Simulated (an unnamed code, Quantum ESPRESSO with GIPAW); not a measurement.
# Second-order quadrupolar lines: ⁴³Ca in CaClF

CaClF, tetragonal, space group P4/nmm (No. 129). GIPAW with PBEsol, as programmed for Quantum ESPRESSO, gave the shielding tensors, after the atoms had been relaxed in the given cell. The field gradients at the nuclei come from a PBEsol calculation by the unnamed code on the same atoms. A straight line, fitted to 5 measured shifts of other solids with a scatter of 6.0 ppm, turns shielding into shift; the zero is Ca²⁺ in water. ⁴³Ca has spin 7/2. Drawn is its central transition under fast spinning, to second order in the quadrupolar coupling, with 0.25 ppm of broadening; dotted lines mark the isotropic shift.

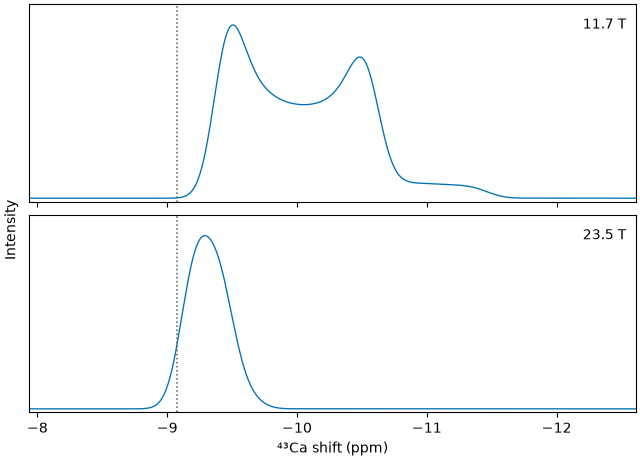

| site | neighbours | atoms in the computed cell | shift (ppm) | C_Q (MHz) | η |
| --- | --- | --- | --- | --- | --- |
| Ca | four F and five Cl at 2.35 to 3.08 Å | 2 | −9.1 | 0.65 | 0.00 |

The steps and horns of the line aren't separate sites; they belong to crystallites turned differently against the field. The second-order effect pulls the line to the right of its isotropic position, the centre of gravity of Ca by 1.0 ppm at 11.7 T and by 0.2 ppm at 23.5 T. In ppm it falls with the square of the field, so the line also narrows by the same factor, 4.0.

Wall times in the study that this comes from, which may hold more runs than are used here (PBEsol, CaClF, 6 atoms), on shared hosts:

| program | run | k-mesh | cutoff | hardware | wall time |
| --- | --- | --- | --- | --- | --- |
| unnamed code | SCF and fields at the nuclei | 5×5×3 | 420 eV | 4 threads of Arm Neoverse V1 | 1.7 s |

Each time is that of one step. Some steps read the files of earlier runs, which need not all be listed here.

[This study's Quantum ESPRESSO runs used a patched development version (8.0dev).]
